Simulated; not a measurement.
# BClH2OSSi: one molecule under many settings

Aim: run BClH2OSSi under a spread of inputs, and see what each costs and gives.

Computed with an electronic-structure code, Gaussian basis. Level: the settings change from run to run.

**1. The molecule**

The structure was relaxed beforehand with PBE0-D4 in a triple-zeta def2 set.

SMILES `ClB1O[SiH2]S1`, 7 atoms, charge 0, spin multiplicity 1.

Atoms are counted from 1 here; the program's logs count them from 0.

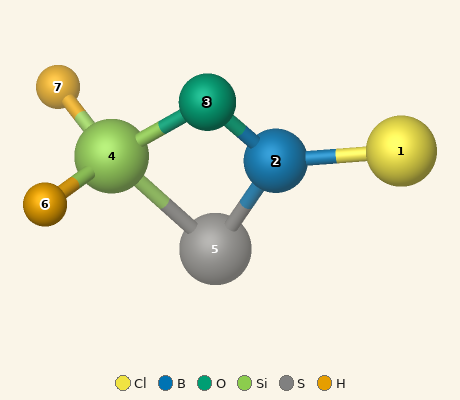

The structure; chlorine yellow, boron blue, oxygen teal, silicon green, sulfur grey, hydrogen amber; atoms are numbered from 1 in the order of the file.

**2. wB97M-V/pcseg-2**

Set apart from the defaults: the search for lower states set to off.

Contents of in.yaml:

```yaml
crystal:
  periodic: [false, false, false]
  atoms:
    - {symbol: Cl, position_ang: [-1.934742, -1.985499, -0.972075]}
    - {symbol: B, position_ang: [-0.824533, -0.751229, -0.455168]}
    - {symbol: O, position_ang: [0.180384, -0.965353, 0.448476]}
    - {symbol: Si, position_ang: [0.734924, 0.623255, 0.388737]}
    - {symbol: S, position_ang: [-0.815505, 1.001292, -1.021207]}
    - {symbol: H, position_ang: [0.603629, 1.303209, 1.694977]}
    - {symbol: H, position_ang: [2.117144, 0.706326, -0.129340]}
basis:
  gaussian: {orbitals: pcseg-2}
hamiltonian: {xc: {name: wB97M-V}}
scf: {lower_state_search: off}
```

Command:

```
$ dft run in.yaml --threads 2 --pin off --events-out ev --progress --plain --max-ram 4352MiB
```

What it wrote (excerpt; [...] marks lines left out):

```text
Functional definition: wB97M-V
  name "wB97M-V"
  cite "Mardirossian & Head-Gordon, J. Chem. Phys. 144, 214110 (2016) doi:10.1063/1.4952647"
  cite "Becke, J. Chem. Phys. 107, 8554 (1997) doi:10.1063/1.475007"
  cite "Vydrov & Van Voorhis, J. Chem. Phys. 133, 244103 (2010) doi:10.1063/1.3521275"
  # Of w^i u^j: cxij and so on, Table III.
[...]
  gx(w, u) = 1 - cx + cx01*u + cx10*w
  gss(w, u) = css00 + css04*u^4 + css10*w + css20*w^2 + css43*w^4*u^3
  gos(w, u) = cos00 + cos10*w + (cos20 + cos21*u)*w^2 + (cos60 + cos61*u)*w^6
[...]
      + integral(e_c_pw_mod_opposite_spin*gos(b97_w_opposite, b97_u_opposite)) + vv10(b, c)
[...]
1219 factors; their error is unknown
231 factors; integrals over basis functions are off by at most 2.0e-5 eV
[...]
mean field -33996.04585048 eV, -1249.3316416575 hartree, gradient 6.9e-6 eV, S^2 0.000000; 0 other end points of the search recorded, 0 dependent functions left out
reference -33996.04590562 eV, -1249.3316436841 hartree; 31, 31 occupied and 159, 159 virtual orbitals, 1219 factors
Total energy: -33996.04590562 eV, -1249.3316436841 hartree
Checks for a lower state left out: stability, starts, cluster_reference, orbital_swaps, neighbouring_geometries, increment
```

Run time: 7 s. Hardware: 2 threads of Arm Neoverse V1, shared host; peak memory 0.41 GiB.

**3. r2SCAN0/x2c-TZVPPall**

This run has D3(BJ) dispersion.

Edit in.yaml of step 2 so:

```diff
@@ -11,4 +11,4 @@
 basis:
-  gaussian: {orbitals: pcseg-2}
-hamiltonian: {xc: {name: wB97M-V}}
-scf: {lower_state_search: off}
+  gaussian: {orbitals: x2c-TZVPPall}
+hamiltonian: {xc: {name: r2SCAN0}, dispersion: d3bj}
+output: {forces: true}
```

Launched as before.

What it wrote (excerpt; [...] marks lines left out):

```text
Warning: the engine holds no damping parameters fitted to this dispersion correction and functional, so the run takes those fitted to r2scan0 beside the three-body term, which d3bj leaves out (hamiltonian.dispersion, under Limitations)
Functional definition: r2SCAN0
  name "r2SCAN0"
  cite "Bursch, Neugebauer, Ehlert & Grimme, J. Chem. Phys. 156, 134105 (2022) doi:10.1063/5.0086040"
  cite "Furness, Kaplan, Ning, Perdew & Sun, J. Phys. Chem. Lett. 11, 8208 (2020) doi:10.1021/acs.jpclett.0c02405"
  cite "Furness, Kaplan, Ning, Perdew & Sun, J. Phys. Chem. Lett. 11, 9248 (2020) doi:10.1021/acs.jpclett.0c03077"
  parent r2scan
[...]
1352 factors; their error is unknown
[...]
mean field -34080.29094195 eV, -1252.4275916657 hartree, gradient 4.1e-5 eV, S^2 0.000000; 0 other end points of the search recorded, 0 dependent functions left out
[...]
reference -34080.29095092 eV, -1252.4275919953 hartree; 31, 31 occupied and 185, 185 virtual orbitals, 1352 factors
Total energy: -34080.36071667 eV, -1252.4301558395 hartree
Relativity: scalar
Atom 0 at    -1.934742    -1.985499    -0.972075 Å, force     0.044787     0.048897     0.021059 eV/Å
Atom 1 at    -0.824533    -0.751229    -0.455168 Å, force     0.120498    -0.023108     0.107550 eV/Å
Atom 2 at     0.180384    -0.965353     0.448476 Å, force    -0.067564     0.288230    -0.150271 eV/Å
Atom 3 at     0.734924     0.623255     0.388737 Å, force    -0.032084    -0.167481     0.028163 eV/Å
Atom 4 at    -0.815505     1.001292    -1.021207 Å, force     0.068719    -0.066925     0.078967 eV/Å
Atom 5 at     0.603629     1.303209     1.694977 Å, force     0.016900    -0.072942    -0.144071 eV/Å
Atom 6 at     2.117144     0.706326    -0.129340 Å, force    -0.151256    -0.006673     0.058603 eV/Å
Dipole moment:     0.288096     0.276973     0.148354 e Å
```

Run time: 11 s. Hardware: 2 threads of Arm Neoverse V1, shared host; peak memory 0.65 GiB.

Largest force 0.332 eV/Å, dipole 2.05 D.

**4. wB97/aug-pcseg-2**

Set apart from the defaults: a grid of angular degree 23, high accuracy, the search for lower states set to off.

Edit in.yaml of step 3 so:

```diff
@@ -11,4 +11,5 @@
 basis:
-  gaussian: {orbitals: x2c-TZVPPall}
-hamiltonian: {xc: {name: r2SCAN0}, dispersion: d3bj}
-output: {forces: true}
+  gaussian: {orbitals: aug-pcseg-2, final_grid: {core_spheres: 8, valence_spheres: 7, degree: 23}}
+hamiltonian: {xc: {name: wB97}}
+accuracy: high
+scf: {lower_state_search: off}
```

The command is unchanged.

What it wrote (excerpt; [...] marks lines left out):

```text
Functional definition: wB97
  name "wB97"
  cite "Chai & Head-Gordon, J. Chem. Phys. 128, 084106 (2008) doi:10.1063/1.2834918"
  cite "Becke, J. Chem. Phys. 107, 8554 (1997) doi:10.1063/1.475007"
[...]
  # The coefficients of nought are those of the uniform gas.
[...]
      + integral(e_c_pw_opposite_spin*poly(b97_u_opposite, 1, cos1, cos2, cos3, cos4))
[...]
4460 factors; integrals over basis functions are off by at most 3.2e-9 eV
1158 factors; integrals over basis functions are off by at most 1.8e-9 eV
[...]
mean field -33998.01628218 eV, -1249.4040536872 hartree, gradient 4.9e-8 eV, S^2 0.000000; 0 other end points of the search recorded, 0 dependent functions left out
reference -33998.01627989 eV, -1249.4040536030 hartree; 31, 31 occupied and 257, 257 virtual orbitals, 4460 factors
Total energy: -33998.01627989 eV, -1249.4040536030 hartree
Checks for a lower state left out: stability, starts, cluster_reference, orbital_swaps, neighbouring_geometries, increment
```

Wall time 31 s (2 threads of Arm Neoverse V1, shared host); peak memory 2.1 GiB.

**5. wB97/x2c-TZVPPall**

Options: atoms shaken by 0.15 Å, high accuracy.

Contents of in.yaml:

```yaml
crystal:
  periodic: [false, false, false]
  atoms:
    - {symbol: Cl, position_ang: [-1.909924, -1.927216, -0.881086]}
    - {symbol: B, position_ang: [-1.238774, -0.892958, -0.459440]}
    - {symbol: O, position_ang: [0.037382, -1.170980, 0.612852]}
    - {symbol: Si, position_ang: [0.547905, 0.621431, 0.525168]}
    - {symbol: S, position_ang: [-0.767926, 0.927030, -1.080696]}
    - {symbol: H, position_ang: [0.513965, 1.282092, 1.824994]}
    - {symbol: H, position_ang: [2.008638, 0.774259, -0.017118]}
basis:
  gaussian: {orbitals: x2c-TZVPPall}
hamiltonian: {xc: {name: wB97}}
accuracy: high
output: {forces: true}
```

Same command.

What it wrote (excerpt; [...] marks lines left out):

```text
Functional definition: wB97
  name "wB97"
  cite "Chai & Head-Gordon, J. Chem. Phys. 128, 084106 (2008) doi:10.1063/1.2834918"
  cite "Becke, J. Chem. Phys. 107, 8554 (1997) doi:10.1063/1.475007"
[...]
  # The coefficients of nought are those of the uniform gas.
[...]
      + integral(e_c_pw_opposite_spin*poly(b97_u_opposite, 1, cos1, cos2, cos3, cos4))
3577 factors; integrals over basis functions are off by at most 1.3e-8 eV
720 factors; integrals over basis functions are off by at most 2.1e-9 eV
[...]
mean field -34077.62908069 eV, -1252.3297700686 hartree, gradient 8.3e-8 eV, S^2 0.000000; 0 other end points of the search recorded, 0 dependent functions left out
[...]
reference -34077.62907966 eV, -1252.3297700311 hartree; 31, 31 occupied and 185, 185 virtual orbitals, 3577 factors
Total energy: -34077.62907966 eV, -1252.3297700311 hartree
Relativity: scalar
Atom 0 at    -1.909924    -1.927216    -0.881086 Å, force   -17.362378   -25.019607   -10.463788 eV/Å
Atom 1 at    -1.238774    -0.892958    -0.459440 Å, force    21.405708    25.580284    11.896457 eV/Å
Atom 2 at     0.037382    -1.170980     0.612852 Å, force    -2.128925     4.476975    -1.967516 eV/Å
Atom 3 at     0.547905     0.621431     0.525168 Å, force     1.056259    -4.009757    -0.921209 eV/Å
Atom 4 at    -0.767926     0.927030    -1.080696 Å, force    -1.326566    -1.129303     0.703797 eV/Å
Atom 5 at     0.513965     1.282092     1.824994 Å, force    -0.439070     0.246465     0.183477 eV/Å
Atom 6 at     2.008638     0.774259    -0.017118 Å, force    -1.205029    -0.145058     0.568782 eV/Å
Dipole moment:    -0.394739    -0.092331    -0.130396 e Å
```

Wall time 48 s (2 threads of Arm Neoverse V1, shared host); peak memory 1.5 GiB.

Largest force 35.413 eV/Å, dipole 2.05 D.

**6. r2SCAN0/def2-mTZVPP**

Set apart from the defaults: density fitting with cc-pVTZ-jkfit, D3(BJ) with three-body dispersion, relativity set to scalar.

Contents of in.yaml:

```yaml
crystal:
  periodic: [false, false, false]
  atoms:
    - {symbol: Cl, position_ang: [-1.934742, -1.985499, -0.972075]}
    - {symbol: B, position_ang: [-0.824533, -0.751229, -0.455168]}
    - {symbol: O, position_ang: [0.180384, -0.965353, 0.448476]}
    - {symbol: Si, position_ang: [0.734924, 0.623255, 0.388737]}
    - {symbol: S, position_ang: [-0.815505, 1.001292, -1.021207]}
    - {symbol: H, position_ang: [0.603629, 1.303209, 1.694977]}
    - {symbol: H, position_ang: [2.117144, 0.706326, -0.129340]}
basis:
  gaussian: {orbitals: def2-mTZVPP, fitting: {mean_field: cc-pVTZ-jkfit}}
hamiltonian: {xc: {name: r2SCAN0}, dispersion: d3bjatm, pseudopotentials: {relativity: scalar}}
```

Launched as before.

What it wrote (excerpt; [...] marks lines left out):

```text
Functional definition: r2SCAN0
  name "r2SCAN0"
  cite "Bursch, Neugebauer, Ehlert & Grimme, J. Chem. Phys. 156, 134105 (2022) doi:10.1063/5.0086040"
  cite "Furness, Kaplan, Ning, Perdew & Sun, J. Phys. Chem. Lett. 11, 8208 (2020) doi:10.1021/acs.jpclett.0c02405"
  cite "Furness, Kaplan, Ning, Perdew & Sun, J. Phys. Chem. Lett. 11, 9248 (2020) doi:10.1021/acs.jpclett.0c03077"
  parent r2scan
[...]
581 factors; integrals over basis functions are off by at most 2.5e-1 eV
[...]
mean field -34070.10350203 eV, -1252.0532101541 hartree, gradient 5.9e-5 eV, S^2 0.000000; 0 other end points of the search recorded, 0 dependent functions left out
reference -34070.10351122 eV, -1252.0532104917 hartree; 31, 31 occupied and 103, 103 virtual orbitals, 581 factors
Total energy: -34070.17324941 eV, -1252.0557733230 hartree
Relativity: scalar
```

Wall time 4.2 s (2 threads of Arm Neoverse V1, shared host).

**7. CAM-B3LYP/ANO-RCC-VTZP**

Options: charge +1, multiplicity 2, the search for lower states set to light.

Edit in.yaml of step 6 so:

```diff
@@ -11,3 +11,7 @@
 basis:
-  gaussian: {orbitals: def2-mTZVPP, fitting: {mean_field: cc-pVTZ-jkfit}}
-hamiltonian: {xc: {name: r2SCAN0}, dispersion: d3bjatm, pseudopotentials: {relativity: scalar}}
+  gaussian: {orbitals: ANO-RCC-VTZP}
+total_charge: 1
+magnetization: {spin_polarized: true, initial_magnetization: 1}
+hamiltonian: {xc: {name: CAM-B3LYP}}
+scf: {lower_state_search: light}
+output: {forces: true}
```

The command is unchanged.

What it wrote (excerpt; [...] marks lines left out):

```text
Functional definition: CAM-B3LYP
  name "CAM-B3LYP"
  cite "Yanai, Tew & Handy, Chem. Phys. Lett. 393, 51 (2004) doi:10.1016/j.cplett.2004.06.011"
  cite "Iikura, Tsuneda, Yanai & Hirao, J. Chem. Phys. 115, 3540 (2001) doi:10.1063/1.1383587"
  cite "Becke, Phys. Rev. A 38, 3098 (1988) doi:10.1103/PhysRevA.38.3098"
  cite "Lee, Yang & Parr, Phys. Rev. B 37, 785 (1988) doi:10.1103/PhysRevB.37.785"
  cite "Vosko, Wilk & Nusair, Can. J. Phys. 58, 1200 (1980) doi:10.1139/p80-159"
[...]
  # Exact exchange under (alpha + beta erf(omega r))/r, Becke's under what is left of 1/r.
[...]
1633 factors; their error is unknown
396 factors; integrals over basis functions are off by at most 6.7e-6 eV
[...]
mean field -34074.90089706 eV, -1252.2295111694 hartree, gradient 4.3e-5 eV, S^2 0.755549; 4 other end points of the search recorded, 0 dependent functions left out
[...]
reference -34074.90103516 eV, -1252.2295162446 hartree; 31, 30 occupied and 159, 160 virtual orbitals, 1633 factors
Total energy: -34074.90103516 eV, -1252.2295162446 hartree
Relativity: scalar
Atom 0 at    -1.934742    -1.985499    -0.972075 Å, force     0.514046     0.963710     0.110926 eV/Å
Atom 1 at    -0.824533    -0.751229    -0.455168 Å, force    -0.432374    -3.634261     0.830721 eV/Å
Atom 2 at     0.180384    -0.965353     0.448476 Å, force    -0.981430     1.120502    -1.180826 eV/Å
Atom 3 at     0.734924     0.623255     0.388737 Å, force     2.427345    -0.225624     2.087613 eV/Å
Atom 4 at    -0.815505     1.001292    -1.021207 Å, force    -0.838419     1.540244    -1.199601 eV/Å
Atom 5 at     0.603629     1.303209     1.694977 Å, force    -0.335590     0.114195    -0.335248 eV/Å
Atom 6 at     2.117144     0.706326    -0.129340 Å, force    -0.353578     0.121234    -0.313585 eV/Å
Dipole moment:     0.359015     0.900911     0.002984 e Å
```

Run time: 34 s. Hardware: 2 threads of Arm Neoverse V1, shared host; peak memory 1 GiB.

Largest force 3.753 eV/Å, ⟨S²⟩ 0.756.

**8. r2SCAN50/def2-TZVPP**

Options: D4 dispersion.

Edit in.yaml of step 7 so:

```diff
@@ -11,7 +11,4 @@
 basis:
-  gaussian: {orbitals: ANO-RCC-VTZP}
-total_charge: 1
-magnetization: {spin_polarized: true, initial_magnetization: 1}
-hamiltonian: {xc: {name: CAM-B3LYP}}
-scf: {lower_state_search: light}
+  gaussian: {orbitals: def2-TZVPP}
+hamiltonian: {xc: {name: r2SCAN50}, dispersion: d4}
 output: {forces: true}
```

Launched as before.

What it wrote (excerpt; [...] marks lines left out):

```text
Functional definition: r2SCAN50
  name "r2SCAN50"
  cite "Bursch, Neugebauer, Ehlert & Grimme, J. Chem. Phys. 156, 134105 (2022) doi:10.1063/5.0086040"
  cite "Furness, Kaplan, Ning, Perdew & Sun, J. Phys. Chem. Lett. 11, 8208 (2020) doi:10.1021/acs.jpclett.0c02405"
  cite "Furness, Kaplan, Ning, Perdew & Sun, J. Phys. Chem. Lett. 11, 9248 (2020) doi:10.1021/acs.jpclett.0c03077"
  parent r2scan
[...]
1493 factors; their error is unknown
[...]
mean field -33993.52669614 eV, -1249.2390644433 hartree, gradient 3.9e-5 eV, S^2 0.000000; 0 other end points of the search recorded, 0 dependent functions left out
[...]
reference -33993.52670293 eV, -1249.2390646927 hartree; 31, 31 occupied and 185, 185 virtual orbitals, 1493 factors
Total energy: -33993.59840033 eV, -1249.2416995236 hartree
Atom 0 at    -1.934742    -1.985499    -0.972075 Å, force     0.147237     0.159592     0.069807 eV/Å
Atom 1 at    -0.824533    -0.751229    -0.455168 Å, force     0.270194    -0.091000     0.253942 eV/Å
Atom 2 at     0.180384    -0.965353     0.448476 Å, force    -0.278409     0.701778    -0.460473 eV/Å
Atom 3 at     0.734924     0.623255     0.388737 Å, force    -0.105952    -0.373022     0.034137 eV/Å
Atom 4 at    -0.815505     1.001292    -1.021207 Å, force     0.197992    -0.273623     0.253852 eV/Å
Atom 5 at     0.603629     1.303209     1.694977 Å, force     0.022092    -0.116112    -0.241509 eV/Å
Atom 6 at     2.117144     0.706326    -0.129340 Å, force    -0.253154    -0.007613     0.090243 eV/Å
Dipole moment:     0.299118     0.291587     0.152714 e Å
```

Run time: 11 s. Hardware: 2 threads of Arm Neoverse V1, shared host; peak memory 0.67 GiB.

Largest force 0.884 eV/Å, dipole 2.14 D.

**9. LC-wPBE/cc-pVTZ-DK**

Set apart from the defaults: charge -1, multiplicity 2, atoms shaken by 0.08 Å, finite nuclei.

Contents of in.yaml:

```yaml
crystal:
  periodic: [false, false, false]
  atoms:
    - {symbol: Cl, position_ang: [-1.868015, -1.946699, -0.969330]}
    - {symbol: B, position_ang: [-0.779692, -0.708478, -0.480468]}
    - {symbol: O, position_ang: [0.115979, -1.042189, 0.424763]}
    - {symbol: Si, position_ang: [0.907459, 0.540562, 0.297231]}
    - {symbol: S, position_ang: [-0.685083, 0.915970, -0.927114]}
    - {symbol: H, position_ang: [0.676724, 1.255347, 1.489546]}
    - {symbol: H, position_ang: [2.287794, 0.842769, -0.029869]}
basis:
  gaussian: {orbitals: cc-pVTZ-DK, nuclear_model: gaussian}
total_charge: -1
magnetization: {spin_polarized: true, initial_magnetization: 1}
hamiltonian: {xc: {name: LC-wPBE}}
output: {forces: true}
```

Same command.

What it wrote (excerpt; [...] marks lines left out):

```text
Functional definition: LC-wPBE
  name "LC-wPBE"
  cite "Vydrov & Scuseria, J. Chem. Phys. 125, 234109 (2006) doi:10.1063/1.2409292"
  cite "Heyd & Scuseria, J. Chem. Phys. 120, 7274 (2004) doi:10.1063/1.1668634"
  cite "Ernzerhof & Perdew, J. Chem. Phys. 109, 3313 (1998) doi:10.1063/1.476928"
  cite "Perdew, Burke & Ernzerhof, Phys. Rev. Lett. 77, 3865 (1996) doi:10.1103/PhysRevLett.77.3865"
  parent pbe
[...]
1317 factors; their error is unknown
364 factors; integrals over basis functions are off by at most 2.4e-5 eV
[...]
mean field -34072.51748153 eV, -1252.1419222644 hartree, gradient 4.4e-5 eV, S^2 0.755498; 2 other end points of the search recorded, 0 dependent functions left out
[...]
reference -34072.51748154 eV, -1252.1419222647 hartree; 32, 31 occupied and 158, 159 virtual orbitals, 1317 factors
Total energy: -34072.51748154 eV, -1252.1419222647 hartree
Relativity: scalar
Atom 0 at    -1.868015    -1.946699    -0.969330 Å, force    -1.613054    -1.226831    -0.899186 eV/Å
Atom 1 at    -0.779692    -0.708478    -0.480468 Å, force    -0.357837    -2.242921     0.927232 eV/Å
Atom 2 at     0.115979    -1.042189     0.424763 Å, force     0.664881    -0.937033     0.526798 eV/Å
Atom 3 at     0.907459     0.540562     0.297231 Å, force     2.910001    -0.125743     2.251206 eV/Å
Atom 4 at    -0.685083     0.915970    -0.927114 Å, force    -1.775639     3.448036    -3.348334 eV/Å
Atom 5 at     0.676724     1.255347     1.489546 Å, force    -0.266406     0.778725     1.536899 eV/Å
Atom 6 at     2.287794     0.842769    -0.029869 Å, force     0.438053     0.305768    -0.994615 eV/Å
Dipole moment:    -0.665832    -0.307800    -0.429307 e Å
```

It took 14 s on 2 threads of Arm Neoverse V1, shared host; peak memory 0.47 GiB.

Largest force 5.124 eV/Å, ⟨S²⟩ 0.755.

**10. r2SCAN/6-31G**

Set apart from the defaults: multiplicity 3, rVV10 dispersion.

Contents of in.yaml:

```yaml
crystal:
  periodic: [false, false, false]
  atoms:
    - {symbol: Cl, position_ang: [-1.934742, -1.985499, -0.972075]}
    - {symbol: B, position_ang: [-0.824533, -0.751229, -0.455168]}
    - {symbol: O, position_ang: [0.180384, -0.965353, 0.448476]}
    - {symbol: Si, position_ang: [0.734924, 0.623255, 0.388737]}
    - {symbol: S, position_ang: [-0.815505, 1.001292, -1.021207]}
    - {symbol: H, position_ang: [0.603629, 1.303209, 1.694977]}
    - {symbol: H, position_ang: [2.117144, 0.706326, -0.129340]}
basis:
  gaussian: {orbitals: 6-31G}
magnetization: {spin_polarized: true, initial_magnetization: 2}
hamiltonian: {xc: {name: r2SCAN}, dispersion: rvv10}
output: {forces: true}
```

The command is unchanged.

What it wrote (excerpt; [...] marks lines left out):

```text
Functional definition: r2SCAN+rVV10
  name "r2SCAN+rVV10"
  cite "Furness, Kaplan, Ning, Perdew & Sun, J. Phys. Chem. Lett. 11, 8208 (2020) doi:10.1021/acs.jpclett.0c02405"
  cite "Furness, Kaplan, Ning, Perdew & Sun, J. Phys. Chem. Lett. 11, 9248 (2020) doi:10.1021/acs.jpclett.0c03077"
  cite "Vydrov & Van Voorhis, J. Chem. Phys. 133, 244103 (2010) doi:10.1063/1.3521275"
  cite "Sabatini, Gorni & de Gironcoli, Phys. Rev. B 87, 041108(R) (2013) doi:10.1103/PhysRevB.87.041108"
  cite "Ning et al., Phys. Rev. B 106, 075422 (2022) doi:10.1103/PhysRevB.106.075422"
  parent "r2scan"
[...]
685 factors; integrals over basis functions are off by at most 1.6e-4 eV
[...]
mean field -33978.52435806 eV, -1248.6877386876 hartree, gradient 8.7e-6 eV, S^2 2.004923; 14 other end points of the search recorded, 0 dependent functions left out
[...]
reference -33978.52437028 eV, -1248.6877391368 hartree; 32, 30 occupied and 29, 31 virtual orbitals, 685 factors
Total energy: -33978.52437028 eV, -1248.6877391368 hartree
Atom 0 at    -1.934742    -1.985499    -0.972075 Å, force    -0.799174    -0.706199    -0.446041 eV/Å
Atom 1 at    -0.824533    -0.751229    -0.455168 Å, force    -1.312569    -2.440377    -0.173180 eV/Å
Atom 2 at     0.180384    -0.965353     0.448476 Å, force    -0.568716    -2.474162     0.087488 eV/Å
Atom 3 at     0.734924     0.623255     0.388737 Å, force     6.421703     3.830139     4.046163 eV/Å
Atom 4 at    -0.815505     1.001292    -1.021207 Å, force    -4.214437     2.165471    -3.991698 eV/Å
Atom 5 at     0.603629     1.303209     1.694977 Å, force    -0.128020     0.016738     0.420355 eV/Å
Atom 6 at     2.117144     0.706326    -0.129340 Å, force     0.601213    -0.391611     0.056914 eV/Å
Dipole moment:    -0.078737     0.494117    -0.177216 e Å
```

It took 34 s on 2 threads of Arm Neoverse V1, shared host.

Largest force 8.502 eV/Å, dipole 2.55 D, ⟨S²⟩ 2.005.

**11. All runs side by side**

```csv
level,charge,multiplicity,geometry,functions,energy (eV),time
wB97M-V/pcseg-2,0,1,relaxed,190,-33996.046,7 s
r2SCAN0/x2c-TZVPPall,0,1,relaxed,216,-34080.361,11 s
wB97/aug-pcseg-2,0,1,relaxed,288,-33998.016,31 s
wB97/x2c-TZVPPall,0,1,shaken,216,-34077.629,48 s
r2SCAN0/def2-mTZVPP,0,1,relaxed,134,-34070.173,4.2 s
CAM-B3LYP/ANO-RCC-VTZP,1,2,relaxed,190,-34074.901,34 s
r2SCAN50/def2-TZVPP,0,1,relaxed,216,-33993.598,11 s
LC-wPBE/cc-pVTZ-DK,-1,2,shaken,190,-34072.517,14 s
r2SCAN/6-31G,0,3,relaxed,61,-33978.524,34 s
```

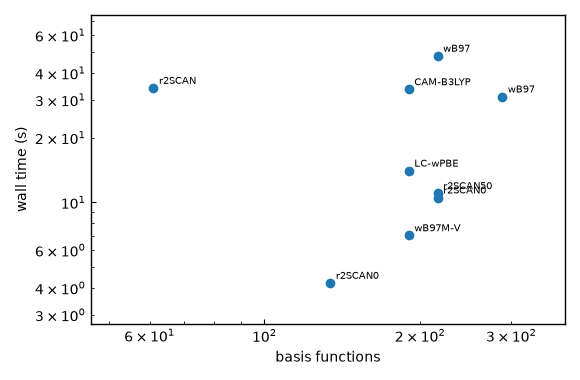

Wall time against the number of basis functions (shared host).

**12. Outcome**

| quantity | value |
| --- | --- |
| runs | 9 |
| quickest | r2SCAN0/def2-mTZVPP, 4.2 s |
| slowest | wB97/x2c-TZVPPall, 48 s |
| spread of total energies, same state and geometry | 86.8 eV |
| dipole, same state and geometry | 2.05 to 2.14 D |

In words: wB97/x2c-TZVPPall took 11 times as long as r2SCAN0/def2-mTZVPP. The jobs differ in tasks and options as well as level. Total energies at one charge and spin differ by 87 eV between levels, so only differences within one level mean anything. Some of these runs are scalar-relativistic and others not, which shifts the totals of all-electron atoms past neon by eV; core potentials, where a basis has them, take the core out of the total altogether. At the PBE0-D4/def2-TZVP geometry and in the same state, runs without warnings or point charges leave forces up to 0.88 eV/Å (r2SCAN50/def2-TZVPP), against 35.4 eV/Å where the atoms were moved.
